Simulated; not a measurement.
# HfN: response properties

This session takes HfN and sets out to derive Grüneisen parameters, get the dielectric function and derive Seebeck coefficients and conductivity over τ.

Method: DFT PBE, scalar-relativistic, plane waves, PAW.

2 further runs of the same task are left out: 2 set aside as unsound or not needed.

## 1. The structure to begin with

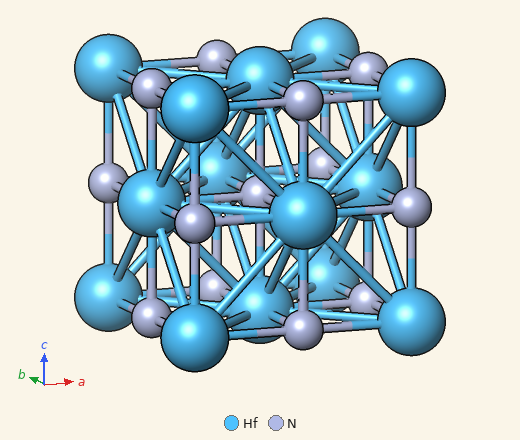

Start, viewed slightly off an axis; hafnium blue, nitrogen light blue. Atoms on the faces are drawn again on the opposite ones. The cell drawn here is the conventional one.

Coordinates:

```cif
data_structure
_symmetry_space_group_name_H-M 'P 1'
_symmetry_Int_Tables_number 1
_cell_length_a 3.2164
_cell_length_b 3.2164
_cell_length_c 3.2164
_cell_angle_alpha 60.000
_cell_angle_beta 60.000
_cell_angle_gamma 60.000
_cell_volume 23.53
loop_
_atom_site_label
_atom_site_type_symbol
_atom_site_fract_x
_atom_site_fract_y
_atom_site_fract_z
_atom_site_occupancy
Hf1 Hf 0.00000 0.00000 0.00000 1
N1 N 0.50000 0.50000 0.50000 1
```

This cell was relaxed beforehand with the same method: volume 11.76 Å³/atom, gap on the mesh none (metal).

## 2. Phonons at Γ, at rest

File input.yaml:

```yaml
crystal:
  lattice:
    - [0.0, 2.2743602375, 2.2743602375]
    - [2.2743602375, 0.0, 2.2743602375]
    - [2.2743602375, 2.2743602375, 0.0]
  atoms:
    - { symbol: Hf, position: [0.0, 0.0, 0.0] }
    - { symbol: "N", position: [0.5, 0.5, 0.5] }
basis:
  ecutwfc: 420
kpoints:
  mp_grid: { grid: [16, 16, 16] }
hamiltonian:
  xc: pbe
scf:
  occupations: { method: fermi_dirac, width: 0.15 }
output:
  eigenvalues: true
phonons:
  method: dfpt
  eigenvectors: true
```

Started as:

```sh
dft run input.yaml --threads 1 --pin off --max-ram 3072MiB --backend cpu --events-out ev --progress --plain --runs-dir out
```

Standard output (excerpt; [...] marks lines left out):

```text
Warning: RAYON_NUM_THREADS=1 ignored (pool sized by the plan → 1); use --threads N
[...]
Pseudopotentials: kind: paw
Pseudopotential: Hf, paw, valence charge 26, recommended cutoff 420 eV (normal), Hf.paw
Pseudopotential: N, paw, valence charge 5, recommended cutoff 420 eV (normal), N.paw
Functional definition: PBE
[...]
Crystal: 2 atoms, lattice volume = 23.529 Å³
Basis set: ecut = 420 eV, 459 PW (Γ), exchange–correlation on 48×48×48 points (8 copies of the dense FFT grid, shifted against one another)
Bands: 20, of which v1, the nominal top of the filled ones, is band 16 counted from 1 (15 counted from 0)
Symmetry: 48 space group operations
k-points: 349 of 4096 (irreducible under 8 space group operations, time reversal used)
[...]
SCF iter   1: F=—  HF=-16108.713920 eV  |F-HF|=—  |Δ(HF+E_count)|=         —  Δρ=5.72e-3  dr2=9.54e-3  ethr=1.77e-3  ⟨swp⟩=4.7  Hψ=28294  notcnv=0
[...]
SCF iter   9: F=-16108.711381 eV  HF=-16108.711381 eV  |F-HF|=7.28e-12  |Δ(HF+E_count)|=  3.27e-11  Δρ=1.74e-7  dr2=5.82e-12  ethr=1.00e-12  ⟨swp⟩=6.1  Hψ=34408  notcnv=0
[...]
SCF converged after 9 iterations
Free energy (F): -16108.711381 eV
[...]
E sigma→0 (E₀):  -16108.689047 eV
Entropy (-TS):   -0.044668 eV (-22.334 meV/atom)
Fermi energy:    23.411418 eV
[...]
--- Band table (eV; the first three rows and the last of 349) ---
  k-point 0: bands = ["-39.3993", "-7.8125", "-7.8125", "-7.8125", "5.9941", "10.6584", "10.6584", "10.6584", "10.6875", "10.7808", "10.7808", "10.7808", "20.4740", "20.4740", "20.4740", "23.0490", "23.0490", "23.0490", "24.9710", "25.3103"]
[...]
--- Phonons (Γ-DFPT): 2 representative perturbations + reference, on 349 of 4096 k-points (Σ response iterations 7) ---
  k mesh reduced under 8 symmetry operations, with k and −k counted as one. Each operation leaves every solved perturbation unchanged. A smaller set is not used because it would not reduce the number of displacements times k-points to solve
  ASR residual: 4.387e-4 → 0.000e0 eV/Å²; symmetrization residual: 1.551e-6 eV/Å²
  ASR residual per site (eV/Å²): 4.39e-4 2.15e-4
  Γ frequencies (cm⁻¹): 0.00 0.00 0.00 477.35 477.35 477.35
  non-analytic LO–TO correction: not included (Born effective charges unavailable; polar crystals: no LO–TO splitting at Γ)
```

Wall time 29 s (1 thread of Intel Xeon Platinum 8488C (Sapphire Rapids), shared host); peak memory 0.86 GiB.

Optical levels at the zone centre, without the three acoustic modes (i: imaginary):

| cm⁻¹ | meV | modes |
| --- | --- | --- |
| 477 | 59.2 | 3 |

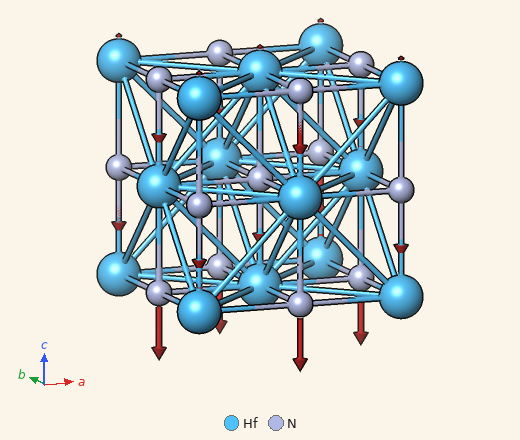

Displacements in the lowest optical mode (477 cm⁻¹), as red arrows in proportion to each atom's move. It is one member of a degenerate level, so its direction within the level is arbitrary.

## 3. The cell at 0.98 of its volume

File input.yaml:

```yaml
crystal:
  lattice:
    - [0.0, 2.2590956149, 2.2590956149]
    - [2.2590956149, 0.0, 2.2590956149]
    - [2.2590956149, 2.2590956149, 0.0]
  atoms:
    - { symbol: Hf, position: [0.0, 0.0, 0.0] }
    - { symbol: "N", position: [0.5, 0.5, 0.5] }
basis:
  ecutwfc: 420
kpoints:
  mp_grid: { grid: [16, 16, 16] }
hamiltonian:
  xc: pbe
scf:
  occupations: { method: fermi_dirac, width: 0.15 }
output:
  forces: true
  stress: true
  eigenvalues: true
```

Started as:

```sh
dft run input.yaml --threads 1 --pin off --max-ram 3072MiB --backend cpu --events-out ev --progress --plain --runs-dir out
```

Standard output (excerpt; [...] marks lines left out):

```text
Warning: RAYON_NUM_THREADS=1 ignored (pool sized by the plan → 1); use --threads N
[...]
[... 4 set-up lines as earlier in the session ...]
[...]
Crystal: 2 atoms, lattice volume = 23.059 Å³
Basis set: ecut = 420 eV, 459 PW (Γ), exchange–correlation on 48×48×48 points (8 copies of the dense FFT grid, shifted against one another)
Bands: 20, of which v1, the nominal top of the filled ones, is band 16 counted from 1 (15 counted from 0)
[... 1 set-up line as earlier in the session ...]
Space group: Fm-3m (ITA 225), of the structure as read, at distance tolerance 2.8e-5 Å
k-points: 145 of 4096
[...]
SCF iter   1: F=—  HF=-16108.705744 eV  |F-HF|=—  |Δ(HF+E_count)|=         —  Δρ=5.48e-3  dr2=8.45e-3  ethr=1.77e-3  ⟨swp⟩=4.8  Hψ=11900  notcnv=0
[...]
SCF iter   6: F=-16108.703391 eV  HF=-16108.703391 eV  |F-HF|=1.23e-8  |Δ(HF+E_count)|=   1.53e-7  Δρ=7.50e-6  dr2=6.45e-9  ethr=3.23e-10  ⟨swp⟩=6.0  Hψ=13918  notcnv=0
[...]
SCF converged after 6 iterations
Free energy (F): -16108.703391 eV
[...]
E sigma→0 (E₀):  -16108.681590 eV
Entropy (-TS):   -0.043601 eV (-21.801 meV/atom)
Fermi energy:    23.901835 eV
[...]
--- Forces (eV/Å), atoms counted from 1 ---
  atom   1  Hf    -0.00000000    -0.00000000    -0.00000000
  atom   2  N      0.00000000     0.00000000     0.00000000
[...]
--- Stress (GPa, compression-positive) ---
        5.534014       0.000000      -0.000000
        0.000000       5.534014       0.000000
        0.000000       0.000000       5.534014
  P = ⅓ Tr σ = 5.5340 GPa (55.340 kbar)
--- Band table (eV; the first three rows and the last of 145) ---
  k-point 0: bands = ["-38.8500", "-7.2547", "-7.2547", "-7.2547", "6.3622", "11.2119", "11.2119", "11.2119", "11.2446", "11.3444", "11.3444", "11.3444", "20.9441", "20.9441", "20.9441", "23.5244", "23.5244", "23.5244", "25.6472", "25.8445"]
[...]
```

Wall time 2.1 s (1 thread of Intel Xeon Platinum 8488C (Sapphire Rapids), shared host); peak memory 0.41 GiB.

## 4. A further run, with the input changed

Edit input.yaml of step 3 so:

```diff
@@ -14,7 +14,9 @@
   xc: pbe
+  hubbard: { sites: [{ species: Hf, l: d, u_eff: -5.0 }] }
 scf:
   occupations: { method: fermi_dirac, width: 0.15 }
+  max_iter: 80
 output:
   forces: true
+  eigenvalues: true
   stress: true
-  eigenvalues: true
```

Started as:

```sh
dft run input.yaml --threads 1 --pin off --max-ram 3072MiB --backend cpu --events-out ev --progress --plain --runs-dir out
```

Standard output (excerpt; [...] marks lines left out):

```text
Warning: RAYON_NUM_THREADS=1 ignored (pool sized by the plan → 1); use --threads N
Hf: projections on atomic orbitals take those of the free atom [Kr 4d10] 4f14 5s2 5p6 5d2 6s2, of charge +0.00 (hamiltonian.pseudopotentials.projection_atoms); the dataset's partial waves leave at most 4.9e-5 of an orbital's norm unspanned inside its sphere
N: projections on atomic orbitals take those of the free atom [He] 2s2 2p3, of charge +0.00 (hamiltonian.pseudopotentials.projection_atoms); the dataset's partial waves leave at most 9.3e-9 of an orbital's norm unspanned inside its sphere
[...]
[... 4 set-up lines as earlier in the session ...]
[...]
Crystal: 2 atoms, lattice volume = 23.059 Å³
[...]
SCF iter   9: F=-16113.926394 eV  HF=-16113.926394 eV  |F-HF|=2.64e-9  |Δ(HF+E_count)|=   3.62e-8  Δρ=1.91e-6  dr2=2.43e-10  ethr=6.73e-11  ⟨swp⟩=4.8  Hψ=10206  notcnv=0
[...]
SCF converged after 9 iterations
Free energy (F): -16113.926394 eV
[...]
E sigma→0 (E₀):  -16113.904772 eV
Entropy (-TS):   -0.043243 eV (-21.622 meV/atom)
Fermi energy:    23.179808 eV
[...]
--- Forces (eV/Å), atoms counted from 1 ---
  atom   1  Hf    -0.00000000     0.00000000     0.00000000
  atom   2  N      0.00000000    -0.00000000    -0.00000000
[...]
--- Stress (GPa, compression-positive) ---
       -0.463316      -0.000000      -0.000000
       -0.000000      -0.463316      -0.000000
        0.000000       0.000000      -0.463316
  P = ⅓ Tr σ = -0.4633 GPa (-4.633 kbar)
--- Band table (eV; the first three rows and the last of 145) ---
  k-point 0: bands = ["-38.6102", "-7.0384", "-7.0384", "-7.0384", "6.0838", "11.4359", "11.4359", "11.4359", "11.4756", "11.5767", "11.5767", "11.5767", "20.5861", "20.5861", "20.5861", "22.6810", "22.6810", "22.6810", "24.9079", "24.9079"]
[...]
Occupation matrices written to <dir>
```

Run time: 4.9 s. Hardware: 1 thread of Intel Xeon Platinum 8488C (Sapphire Rapids), shared host; peak memory 0.43 GiB.

## 5. Checking the result

The program finished normally. Convergence says nothing about whether the input makes sense.

The suspect setting: hamiltonian.hubbard.sites is [{species: Hf, l: d, u_eff: -5.0}]. The Hubbard parameter is far from any physical value.

The way back: delete hamiltonian.hubbard.sites.

| run | ending | energy change | pressure (GPa) | gap (eV) | force (eV/Å) | cycles | time |
| --- | --- | --- | --- | --- | --- | --- | --- |
| step 3 | converged | 0 | 5.5 | 0.00 | 0.00 | 6 | 2.1 s |
| altered | converged | -2.61 eV/atom (U changed: no physical gain or loss) | -0.5 | 0.00 | 0.00 | 9 | 4.9 s |

Changing the Hubbard U moves the energy by -2.61 eV/atom, and the pressure goes from 5.5 to -0.5 GPa. The U term adds an energy of its own, so the shift says nothing about which run is better. Cost: 9 SCF cycles against 6, 4.9 s against 2.1 s.

## 6. Phonons at Γ at 0.98 V

Edit input.yaml of step 3 so:

```diff
@@ -17,4 +17,5 @@
 output:
-  forces: true
-  stress: true
   eigenvalues: true
+phonons:
+  method: dfpt
+  eigenvectors: true
```

Started as:

```sh
dft run input.yaml --threads 1 --pin off --max-ram 3072MiB --backend cpu --events-out ev --progress --plain --runs-dir out
```

Standard output (excerpt; [...] marks lines left out):

```text
Warning: RAYON_NUM_THREADS=1 ignored (pool sized by the plan → 1); use --threads N
[...]
[... 4 set-up lines as earlier in the session ...]
[...]
Crystal: 2 atoms, lattice volume = 23.059 Å³
Basis set: ecut = 420 eV, 459 PW (Γ), exchange–correlation on 48×48×48 points (8 copies of the dense FFT grid, shifted against one another)
Bands: 20, of which v1, the nominal top of the filled ones, is band 16 counted from 1 (15 counted from 0)
[... 1 set-up line as earlier in the session ...]
k-points: 349 of 4096 (irreducible under 8 space group operations, time reversal used)
[...]
SCF iter   1: F=—  HF=-16108.705750 eV  |F-HF|=—  |Δ(HF+E_count)|=         —  Δρ=5.48e-3  dr2=8.44e-3  ethr=1.77e-3  ⟨swp⟩=4.8  Hψ=28452  notcnv=0
[...]
E sigma→0 (E₀):  -16108.681590 eV
Entropy (-TS):   -0.043601 eV (-21.801 meV/atom)
Fermi energy:    23.901881 eV
[...]
--- Band table (eV; the first three rows and the last of 349) ---
  k-point 0: bands = ["-38.8498", "-7.2545", "-7.2545", "-7.2545", "6.3623", "11.2122", "11.2122", "11.2122", "11.2449", "11.3447", "11.3447", "11.3447", "20.9442", "20.9442", "20.9442", "23.5244", "23.5244", "23.5244", "25.6473", "25.8446"]
[...]
--- Phonons (Γ-DFPT): 2 representative perturbations + reference, on 349 of 4096 k-points (Σ response iterations 7) ---
  k mesh reduced under 8 symmetry operations, with k and −k counted as one. Each operation leaves every solved perturbation unchanged. A smaller set is not used because it would not reduce the number of displacements times k-points to solve
  ASR residual: 3.800e-4 → 0.000e0 eV/Å²; symmetrization residual: 1.631e-6 eV/Å²
  ASR residual per site (eV/Å²): 3.80e-4 1.78e-4
  Γ frequencies (cm⁻¹): 0.00 0.00 0.00 496.79 496.79 496.79
  non-analytic LO–TO correction: not included (Born effective charges unavailable; polar crystals: no LO–TO splitting at Γ)
```

Wall time 28 s (1 thread of Intel Xeon Platinum 8488C (Sapphire Rapids), shared host); peak memory 0.86 GiB.

Optical levels at the zone centre, without the three acoustic modes (i: imaginary):

| cm⁻¹ | meV | modes |
| --- | --- | --- |
| 497 | 61.6 | 3 |

## 7. The cell at 1.02 of its volume

File input.yaml:

```yaml
crystal:
  lattice:
    - [0.0, 2.2894226648, 2.2894226648]
    - [2.2894226648, 0.0, 2.2894226648]
    - [2.2894226648, 2.2894226648, 0.0]
  atoms:
    - { symbol: Hf, position: [0.0, 0.0, 0.0] }
    - { symbol: "N", position: [0.5, 0.5, 0.5] }
basis:
  ecutwfc: 420
kpoints:
  mp_grid: { grid: [16, 16, 16] }
hamiltonian:
  xc: pbe
scf:
  occupations: { method: fermi_dirac, width: 0.15 }
output:
  forces: true
  stress: true
  eigenvalues: true
```

Started as:

```sh
dft run input.yaml --threads 1 --pin off --max-ram 3072MiB --backend cpu --events-out ev --progress --plain --runs-dir out
```

Standard output (excerpt; [...] marks lines left out):

```text
Warning: RAYON_NUM_THREADS=1 ignored (pool sized by the plan → 1); use --threads N
[...]
[... 4 set-up lines as earlier in the session ...]
[...]
Crystal: 2 atoms, lattice volume = 24.000 Å³
Basis set: ecut = 420 eV, 459 PW (Γ), exchange–correlation on 48×48×48 points (8 copies of the dense FFT grid, shifted against one another)
Bands: 20, of which v1, the nominal top of the filled ones, is band 16 counted from 1 (15 counted from 0)
[... 1 set-up line as earlier in the session ...]
Space group: Fm-3m (ITA 225), of the structure as read, at distance tolerance 2.9e-5 Å
k-points: 145 of 4096
[...]
SCF iter   1: F=—  HF=-16108.706596 eV  |F-HF|=—  |Δ(HF+E_count)|=         —  Δρ=5.80e-3  dr2=1.02e-2  ethr=1.77e-3  ⟨swp⟩=4.7  Hψ=11767  notcnv=0
[...]
SCF iter   6: F=-16108.703994 eV  HF=-16108.703994 eV  |F-HF|=2.09e-8  |Δ(HF+E_count)|=   1.79e-7  Δρ=8.96e-6  dr2=1.02e-8  ethr=3.23e-10  ⟨swp⟩=6.6  Hψ=14944  notcnv=0
[...]
SCF converged after 6 iterations
Free energy (F): -16108.703994 eV
[...]
E sigma→0 (E₀):  -16108.681117 eV
Entropy (-TS):   -0.045754 eV (-22.877 meV/atom)
Fermi energy:    22.938037 eV
[...]
--- Forces (eV/Å), atoms counted from 1 ---
  atom   1  Hf     0.00000000     0.00000000    -0.00000000
  atom   2  N      0.00000000    -0.00000000    -0.00000000
[...]
--- Stress (GPa, compression-positive) ---
       -4.981144       0.000000       0.000000
        0.000000      -4.981144      -0.000000
       -0.000000      -0.000000      -4.981144
  P = ⅓ Tr σ = -4.9811 GPa (-49.811 kbar)
--- Band table (eV; the first three rows and the last of 145) ---
  k-point 0: bands = ["-39.9312", "-8.3518", "-8.3518", "-8.3518", "5.6409", "10.1222", "10.1222", "10.1222", "10.1483", "10.2356", "10.2356", "10.2356", "20.0221", "20.0221", "20.0221", "22.5897", "22.5897", "22.5897", "24.3203", "24.7945"]
[...]
```

Wall time 2.1 s (1 thread of Intel Xeon Platinum 8488C (Sapphire Rapids), shared host); peak memory 0.41 GiB.

## 8. Changed: occupations.method cold, occupations.width 0.05, n_extra_bands 4

Edit input.yaml of step 7 so:

```diff
@@ -15,6 +15,7 @@
 scf:
-  occupations: { method: fermi_dirac, width: 0.15 }
+  occupations: { method: cold, width: 0.05 }
+  n_extra_bands: 4
 output:
   forces: true
+  eigenvalues: true
   stress: true
-  eigenvalues: true
```

Started as:

```sh
dft run input.yaml --threads 1 --pin off --max-ram 3072MiB --backend cpu --events-out ev --progress --plain --runs-dir out
```

Standard output (excerpt; [...] marks lines left out):

```text
Warning: RAYON_NUM_THREADS=1 ignored (pool sized by the plan → 1); use --threads N
scf.n_extra_bands = 4 over 16 filled bands (N_el = 31.0): the run solves 20 bands
[...]
[... 4 set-up lines as earlier in the session ...]
[...]
Crystal: 2 atoms, lattice volume = 24.000 Å³
Basis set: ecut = 420 eV, 459 PW (Γ), exchange–correlation on 48×48×48 points (8 copies of the dense FFT grid, shifted against one another)
Bands: 20, of which v1, the nominal top of the filled ones, is band 16 counted from 1 (15 counted from 0)
[... 2 set-up lines as earlier in the session ...]
k-points: 145 of 4096
[...]
Stability not checked: this state was not tested for a lower state beside it, because cold or Methfessel-Paxton smearing, or corrected tetrahedra, fill the levels in a way that the test cannot read (fill_not_monotonic; see scf.lower_state_search)
Free energy (F): -16108.681103 eV
[...]
E sigma→0 (E₀):  -16108.681000 eV
Entropy (-TS):   -0.000310 eV (-0.155 meV/atom)
Fermi energy:    22.931519 eV
[...]
--- Forces (eV/Å), atoms counted from 1 ---
  atom   1  Hf     0.00000000    -0.00000000     0.00000000
  atom   2  N      0.00000000    -0.00000000    -0.00000000
[...]
--- Stress (GPa, compression-positive) ---
       -5.148895       0.000000      -0.000000
        0.000000      -5.148895       0.000000
        0.000000      -0.000000      -5.148895
  P = ⅓ Tr σ = -5.1489 GPa (-51.489 kbar)
--- Band table (eV; the first three rows and the last of 145) ---
  k-point 0: bands = ["-39.9346", "-8.3547", "-8.3547", "-8.3547", "5.6418", "10.1189", "10.1189", "10.1189", "10.1448", "10.2321", "10.2321", "10.2321", "20.0232", "20.0232", "20.0232", "22.5887", "22.5887", "22.5887", "24.3206", "24.7931"]
[...]
```

Wall time 2.2 s (1 thread of Intel Xeon Platinum 8488C (Sapphire Rapids), shared host); peak memory 0.41 GiB.

| run | ending | energy change | pressure (GPa) | gap (eV) | force (eV/Å) | cycles | time |
| --- | --- | --- | --- | --- | --- | --- | --- |
| step 7 | converged | 0 | -5.0 | 0.00 | 0.00 | 6 | 2.1 s |
| variant | converged | +0.1 meV/atom (σ→0) | -5.1 | 0.00 | 0.00 | 6 | 2.2 s |

Changing the smearing hardly moves the energy: +0.1 meV/atom.

## 9. Phonons at Γ at 1.02 V

Edit input.yaml of step 7 so:

```diff
@@ -17,4 +17,5 @@
 output:
-  forces: true
-  stress: true
   eigenvalues: true
+phonons:
+  method: dfpt
+  eigenvectors: true
```

Started as:

```sh
dft run input.yaml --threads 1 --pin off --max-ram 3072MiB --backend cpu --events-out ev --progress --plain --runs-dir out
```

Standard output (excerpt; [...] marks lines left out):

```text
Warning: RAYON_NUM_THREADS=1 ignored (pool sized by the plan → 1); use --threads N
[...]
[... 4 set-up lines as earlier in the session ...]
[...]
Crystal: 2 atoms, lattice volume = 24.000 Å³
Basis set: ecut = 420 eV, 459 PW (Γ), exchange–correlation on 48×48×48 points (8 copies of the dense FFT grid, shifted against one another)
Bands: 20, of which v1, the nominal top of the filled ones, is band 16 counted from 1 (15 counted from 0)
[... 1 set-up line as earlier in the session ...]
k-points: 349 of 4096 (irreducible under 8 space group operations, time reversal used)
[...]
SCF iter   1: F=—  HF=-16108.706614 eV  |F-HF|=—  |Δ(HF+E_count)|=         —  Δρ=5.79e-3  dr2=1.01e-2  ethr=1.77e-3  ⟨swp⟩=4.7  Hψ=28521  notcnv=0
[...]
E sigma→0 (E₀):  -16108.681117 eV
Entropy (-TS):   -0.045754 eV (-22.877 meV/atom)
Fermi energy:    22.938095 eV
[...]
--- Band table (eV; the first three rows and the last of 349) ---
  k-point 0: bands = ["-39.9310", "-8.3516", "-8.3516", "-8.3516", "5.6410", "10.1226", "10.1226", "10.1226", "10.1486", "10.2359", "10.2359", "10.2359", "20.0222", "20.0222", "20.0222", "22.5898", "22.5898", "22.5898", "24.3204", "24.7946"]
[...]
--- Phonons (Γ-DFPT): 2 representative perturbations + reference, on 349 of 4096 k-points (Σ response iterations 7) ---
  k mesh reduced under 8 symmetry operations, with k and −k counted as one. Each operation leaves every solved perturbation unchanged. A smaller set is not used because it would not reduce the number of displacements times k-points to solve
  ASR residual: 5.612e-4 → 0.000e0 eV/Å²; symmetrization residual: 1.447e-6 eV/Å²
  ASR residual per site (eV/Å²): 5.61e-4 2.57e-4
  Γ frequencies (cm⁻¹): 0.00 0.00 0.00 458.41 458.41 458.41
  non-analytic LO–TO correction: not included (Born effective charges unavailable; polar crystals: no LO–TO splitting at Γ)
```

Run time: 29 s. Hardware: 1 thread of Intel Xeon Platinum 8488C (Sapphire Rapids), shared host; peak memory 0.87 GiB.

Optical levels at the zone centre, without the three acoustic modes (i: imaginary):

| cm⁻¹ | THz | modes |
| --- | --- | --- |
| 458 | 13.74 | 3 |

## 10. Mode Grüneisen parameters

γ = −d ln ν / d ln V from the cells at 0.98 and 1.02 of the volume, modes matched by rank (crossings can mismatch them); frequencies in cm⁻¹:

| 0.98 V | V | 1.02 V | γ |
| --- | --- | --- | --- |
| 497 | 477 | 458 | 2.01 |

The strained cells stand under 5.53 and -4.98 GPa, so B = −dP/d ln V ≈ 263 GPa.

[end of part 1 of 2]
